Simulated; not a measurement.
# Relaxation around Hf on the Si site in SiO₂

Hf on the Si site in SiO₂, a crystal with space group P3₁21: neutral, in a supercell of 72 atoms. The atoms were relaxed with r²SCAN.

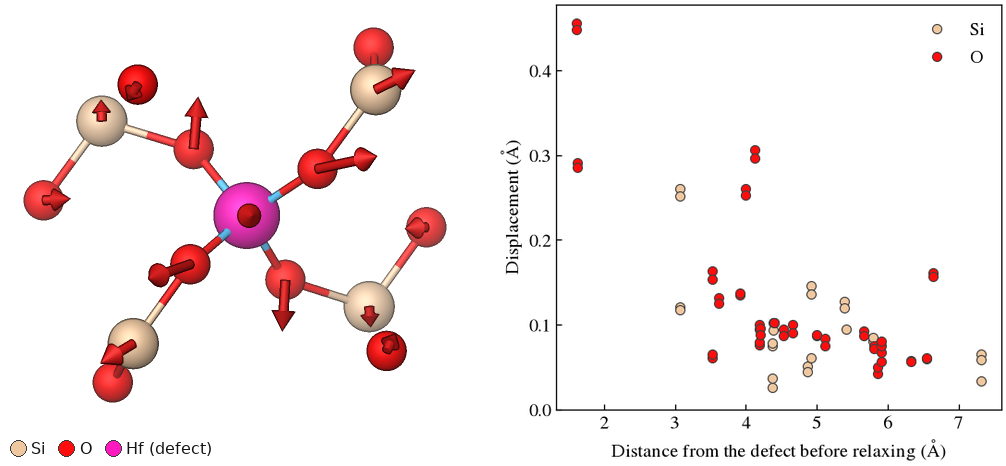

Left: the surroundings of the defect before relaxing, with arrows 3 times as long as the displacements. Right: how far each other atom moves.

The nearest neighbours of the Hf atom are four O. Their distance from it grows from 1.61 to 1.92 Å on average. Hf itself leaves the site's centre by 0.20 Å. The largest displacement of another atom is 0.46 Å; beyond 4.9 Å, half the shortest distance between a defect and its periodic image, no atom moves by more than 0.17 Å.

Cost of the run (relaxation of atoms, r2SCAN, HfSi23O48, 72 atoms, k-mesh 1×1×1, cutoff 500 eV): 2.5 min of wall time on 4 threads of Arm Neoverse V1, shared host.
